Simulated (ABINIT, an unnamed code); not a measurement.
**A GW chain in ABINIT: GeS2 (P4_2/nmc)**

Aim: the G0W0 gap of GeS2 (P4_2/nmc) on LDA, step by step.

Calculated with ABINIT 10.8.3; LDA and many-body steps on it, plane waves.

## (1) Starting point

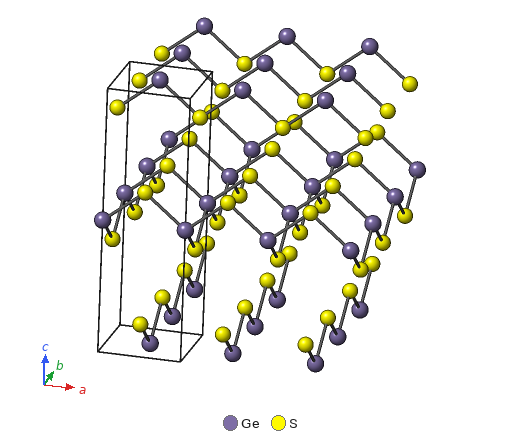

The starting structure, seen slightly off an axis (germanium purple, sulfur yellow). 3×3×1 cells are drawn. Some periodic images of atoms are drawn too.

The cell and positions are those that the Materials Project relaxed with its own functionals (PBE, PBE+U or r2SCAN), kept fixed.

## (2) Ground state

This step: ABINIT 10.8.3; DFT, LDA, plane waves, norm-conserving pseudopotentials.

The ground-state density comes first.

run.abi reads:

```
acell 3*1.0 Angstrom
rprim 
  3.487349550000 0.000000000000 0.000000000000
  0.000000000000 3.487349550000 0.000000000000
  0.000000000000 0.000000000000 11.380426210000
ntypat 2
znucl 32 16
natom 6
typat 1 1 2 2 2 2
xred 
  0.000000000000 0.000000000000 0.500000000000
  0.500000000000 0.500000000000 -0.000000000000
  0.000000000000 0.500000000000 0.876543660000
  0.000000000000 0.500000000000 0.376543660000
  0.500000000000 0.000000000000 0.623456340000
  0.500000000000 0.000000000000 0.123456340000
pp_dirpath "pseudos"
pseudos "Ge.upf, S.upf"
ecut 56
ngkpt 6 6 2
nshiftk 1
shiftk 0 0 0
kptopt 1
chksymbreak 0
nband 41
occopt 1
tolvrs 1e-10
nstep 60
prtwf 0
optforces 0
optstress 0
indata_prefix "in"
outdata_prefix "out"
tmpdata_prefix "tmp"
```

Launch:

```sh
$ OMP_NUM_THREADS=1 mpirun -n 4 abinit run.abi > log
```

Numbers of over 12 decimals in the logs are rounded to 6 here.

The program printed:

```text
.Version 10.8.3 of ABINIT. v10.8.2 released Aug 2026.

 Symmetries : space group P4_2/n m c (#137); Bravais tP (primitive tetrag.)
================================================================================
 Values of the parameters that define the memory need of the present run
     intxc =       0    ionmov =       0      iscf =       7    lmnmax =       6
     lnmax =       6     mgfft =     150  mpssoang =       3    mqgrid =    7245
     natom =       6  nloc_mem =       1    nspden =       1   nspinor =       1
    nsppol =       1      nsym =      16    n1xccc =    2501    ntypat =       2
    occopt =       1   xclevel =       1
-    mband =          41        mffmem =           1         mkmem =           5
       mpw =       18728          nfft =      345600          nkpt =          20
================================================================================
  Rough estimation (10% accuracy) of disk space for files :
================================================================================

--------------------------------------------------------------------------------
------------- Echo of variables that govern the present computation ------------
--------------------------------------------------------------------------------
 -outvars: echo values of preprocessed input variables --------
            acell      1.8897261259E+00  1.8897261259E+00  1.8897261259E+00 Bohr

      chksymbreak           0
             ecut      5.60000000E+01 Hartree
-          fftalg         312

              ixc       -1012
              kpt      0.00000000E+00  0.00000000E+00  0.00000000E+00
                       1.66666667E-01  0.00000000E+00  0.00000000E+00
                       3.33333333E-01  0.00000000E+00  0.00000000E+00
                       5.00000000E-01  0.00000000E+00  0.00000000E+00
                       1.66666667E-01  1.66666667E-01  0.00000000E+00
                       3.33333333E-01  1.66666667E-01  0.00000000E+00
                       5.00000000E-01  1.66666667E-01  0.00000000E+00
                       3.33333333E-01  3.33333333E-01  0.00000000E+00
                       5.00000000E-01  3.33333333E-01  0.00000000E+00
   [... 9 further rows ...]
                       5.00000000E-01  3.33333333E-01  5.00000000E-01
                       5.00000000E-01  5.00000000E-01  5.00000000E-01
         kptrlatt        6    0    0      0    6    0      0    0    2
          kptrlen      3.95408133E+01
P           mkmem           5
            natom           6
            nband          41
            ngfft          48      48     150
             nkpt          20
            nstep          60
             nsym          16
           ntypat           2
              occ      2.000000  2.000000  2.000000  2.000000  2.000000  2.000000
                       2.000000  2.000000  2.000000  2.000000  2.000000  2.000000
                       2.000000  2.000000  2.000000  2.000000  2.000000  2.000000
                       2.000000  2.000000  2.000000  2.000000  2.000000  2.000000
                       2.000000  2.000000  2.000000  2.000000  2.000000  2.000000
                       2.000000  2.000000  2.000000  2.000000  0.000000  0.000000
                       0.000000  0.000000  0.000000  0.000000  0.000000
        optforces           0
        optstress           0
            prtwf           0
            rprim      3.4873495500E+00  0.0000000000E+00  0.0000000000E+00
[...]
spgroup         137

           tolvrs      1.00000000E-10

             xred      0.0000000000E+00  0.0000000000E+00  5.0000000000E-01
[...]
znucl       32.00000   16.00000

================================================================================

 chkinp: Checking input parameters for consistency.

================================================================================
== DATASET  1 ==================================================================
-   mpi_nproc: 4, omp_nthreads: 1 (-1 if OMP is not activated)

--- !DatasetInfo
iteration_state: {dtset: 1, }
dimensions: {natom: 6, nkpt: 20, mband: 41, nsppol: 1, nspinor: 1, nspden: 1, mpw: 18728, }
cutoff_energies: {ecut:  56.0, pawecutdg:  -1.0, }
electrons: {nelect:   6.80000000E+01, charge:   0.00000000E+00, occopt:   1.00000000E+00, tsmear:   1.00000000E-02, }

 Real(R)+Recip(G) space primitive vectors, cartesian coordinates (Bohr,Bohr^-1):
 R(1)=  6.5901356  0.0000000  0.0000000  G(1)=  0.1517419  0.0000000  0.0000000
 R(2)=  0.0000000  6.5901356  0.0000000  G(2)=  0.0000000  0.1517419  0.0000000
 R(3)=  0.0000000  0.0000000 21.5058887  G(3)=  0.0000000  0.0000000  0.0464989
 Unit cell volume ucvol=  9.3399831E+02 bohr^3
 Angles (23,13,12)=  9.00000000E+01  9.00000000E+01  9.00000000E+01 degrees

 getcut: wavevector=  0.0000  0.0000  0.0000  ngfft=  48  48 150
         ecut(hartree)=     56.000   => boxcut(ratio)=   2.07050

--- Pseudopotential description ------------------------------------------------
- Ge Generated using ONCVPSP code by D. R. Hamann
- 32.00000  22.00000  201201                  znucl, zion, pspdat
12 -1012 2 -1 1524                            pspcod,pspxc,lmax,lloc,mmax
     nproj     2     2     2
  pspatm : epsatm=   22.63792625
         --- l  ekb(1:nproj) -->
[...]
pspatm: atomic psp has been read  and splines computed

- S Generated using ONCVPSP code by D. R. Hamann
- 16.00000   6.00000  180309                  znucl, zion, pspdat
12 -1012 2 -1 1132                            pspcod,pspxc,lmax,lloc,mmax
     nproj     2     2     2
  pspatm : epsatm=    8.64647033
         --- l  ekb(1:nproj) -->
[...]
pspatm: atomic psp has been read  and splines computed

   5.43059790E+03                                ecore*ucvol(ha*bohr**3)
--------------------------------------------------------------------------------

_setup2: Arith. and geom. avg. npw (full set) are   18697.514   18697.502

================================================================================

--- !BeginCycle
iteration_state: {dtset: 1, }
solver: {iscf: 7, nstep: 60, nline: 4, wfoptalg: 0, }
tolerances: {tolvrs: 1.00E-10, }

     iter   Etot(hartree)      deltaE(h)  residm     vres2
 ETOT  1  -595.37548213411    -5.954E+02 9.454E-01 9.966E+03
 ETOT  2  -601.17623511043    -5.801E+00 7.203E-02 1.960E+04
 ETOT  3  -602.98709800132    -1.811E+00 2.696E-02 1.948E+03
 ETOT  4  -603.09459592854    -1.075E-01 1.236E-02 1.029E+03
 ETOT  5  -603.18736234544    -9.277E-02 7.175E-03 9.188E+01
 ETOT  6  -603.19511517114    -7.753E-03 3.270E-03 1.510E+01
 ETOT  7  -603.19652726103    -1.412E-03 1.472E-03 1.914E-01
 ETOT  8  -603.19655003717    -2.278E-05 1.272E-03 2.411E-02
 ETOT  9  -603.19655220133    -2.164E-06 1.586E-03 5.937E-03
 ETOT 10  -603.19655305342    -8.521E-07 9.582E-04 1.076E-05
 ETOT 11  -603.19655305458    -1.160E-09 8.398E-04 6.411E-07
 ETOT 12  -603.19655305462    -3.774E-11 4.073E-04 1.911E-09
 ETOT 13  -603.19655305463    -1.660E-11 2.974E-04 5.923E-11

 At SCF step   13       vres2   =  5.92E-11 < tolvrs=  1.00E-10 =>converged.

--- !ResultsGS
iteration_state: {dtset: 1, }
comment   : Summary of ground state results
lattice_vectors:
- [  6.5901356,   0.0000000,   0.0000000, ]
- [  0.0000000,   6.5901356,   0.0000000, ]
- [  0.0000000,   0.0000000,  21.5058887, ]
lattice_lengths: [   6.59014,    6.59014,   21.50589, ]
lattice_angles: [ 90.000,  90.000,  90.000, ] # degrees, (23, 13, 12)
lattice_volume:   9.3399831E+02
convergence: {deltae: -1.660E-11, res2:  5.923E-11, residm:  2.974E-04, diffor:  0.000E+00, }
etotal    :  -6.03196553E+02
entropy   :   0.00000000E+00
fermie    :   1.19146834E-01
cartesian_stress_tensor: null
pressure_GPa: null
xred      :
- [  0.0000E+00,   0.0000E+00,   5.0000E-01, Ge]
- [  5.0000E-01,   5.0000E-01,   0.0000E+00, Ge]
- [  0.0000E+00,   5.0000E-01,   8.7654E-01,  S]
- [  0.0000E+00,   5.0000E-01,   3.7654E-01,  S]
- [  5.0000E-01,   0.0000E+00,   6.2346E-01,  S]
- [  5.0000E-01,   0.0000E+00,   1.2346E-01,  S]
cartesian_forces: null
force_length_stats: {min: null, max: null, mean: null, }

 Integrated electronic density in atomic spheres:
 ------------------------------------------------
 Atom  Sphere_radius  Integrated_density
[...]
================================================================================

 ----iterations are completed or convergence reached----

 Mean square residual over all n,k,spin=   76.527E-08; max=  29.742E-05
 reduced coordinates (array xred) for    6 atoms
[...]
0.500000000000      0.500000000000      0.000000000000
       0.000000000000      0.500000000000      0.876543660000
       0.000000000000      0.500000000000      0.376543660000
       0.500000000000      0.000000000000      0.623456340000
       0.500000000000      0.000000000000      0.123456340000
 rms dE/dt=  0.0000E+00; max dE/dt=  0.0000E+00; dE/dt below (all hartree)
    1       0.000000000000      0.000000000000      0.000000000000
    2       0.000000000000      0.000000000000      0.000000000000
    3       0.000000000000      0.000000000000      0.000000000000
    4       0.000000000000      0.000000000000      0.000000000000
    5       0.000000000000      0.000000000000      0.000000000000
    6       0.000000000000      0.000000000000      0.000000000000

 cartesian coordinates (angstrom) at end:
    1      0.000000     0.000000     5.690213
    2      1.743675     1.743675     0.000000
    3      0.000000     1.743675     9.975440
    4      0.000000     1.743675     4.285227
    5      1.743675     0.000000     7.095199
    6      1.743675     0.000000     1.404986
 length scales=  1.889726125908  1.889726125908  1.889726125908 bohr
              =  1.000000000000  1.000000000000  1.000000000000 angstroms
 prteigrs : about to open file out_EIG
 Fermi (or HOMO) energy (hartree) =   0.11915   Average Vxc (hartree)=  -0.35308
 Eigenvalues (hartree) for nkpt=  20  k points:
 kpt#   1, nband= 41, wtk=  0.01389, kpt=  0.0000  0.0000  0.0000 (reduced coord)
  -5.88454   -5.88454   -3.96081   -3.96081   -3.96014   -3.96014   -3.96014   -3.96014
  -0.80947   -0.80946   -0.80910   -0.80910   -0.80909   -0.80909   -0.80845   -0.80844
  -0.80649   -0.80648   -0.42787   -0.42289   -0.35287   -0.34084   -0.12375   -0.08891
  -0.00052   -0.00052    0.00404    0.00404    0.01161    0.07426    0.09800    0.09800
   0.10982    0.10982    0.15210    0.18092    0.18875    0.19090    0.32036    0.32058
   0.32058
 prteigrs : prtvol=0 or 1, do not print more k-points.

--- !EnergyTerms
iteration_state     : {dtset: 1, }
comment             : Components of total free energy in Hartree
kinetic             :  2.82936728194792E+02
hartree             :  3.09584406873012E+02
xc                  : -6.68549937464595E+01
Ewald energy        : -2.15843922421908E+02
psp_core            :  5.81435517040580E+00
local_psp           : -7.81269251421135E+02
non_local_psp       : -1.37563875703342E+02
total_energy        : -6.03196553054634E+02
total_energy_eV     : -1.64138143874140E+04
band_energy         : -9.03885044348284E+01

== END DATASET(S) ==============================================================
================================================================================

 -outvars: echo values of variables after computation  --------
           etotal     -6.0319655305E+02
            nband          41
             nkpt          20
          spgroup         137
 [... the other variables as echoed above ...]

 Calculation completed.
```

Run time: 2.5 min. Hardware: 4 MPI ranks of Arm Neoverse V2, shared host; peak memory 0.79 GiB.

This step gave:

```yaml
total_energy: -16413.8144 eV
gap: 0.8966 eV
k_of_the_valence_top: 0.5, 0, 0
k_of_the_conduction_bottom: 0, 0, 0
least_direct_gap: 1.150 eV
```

The gap is indirect, with the least direct gap 0.25 eV higher.

(Continued in part 2 of 3.)

[Paths, hosts, dates, memory and timing lines, banners, echoed tables and standing remarks are left out of the program output.]

[Logs are printed without paths, hosts, clocks, repeated set-up lines and the standing remarks that a program may print on its own settings, such as how far it seeks lower states.]

[Runs of the session that timed out or met a known fault of the program may be left out.]

[Hosts, paths, dates, database ids (printed as entryN), source tags and the programs' standing remarks are cut or masked in the printed files.]

[G0W0 gaps are taken among the corrected bands and points alone; a level outside them can change the order at an edge.]

[Where the unnamed code stands beside ABINIT at settings called matched, ABINIT's density can come from a denser mesh and the files from another edition; pairs whose starting gaps differed by over 0.03 eV were left out, so agreement reads better than it is.]
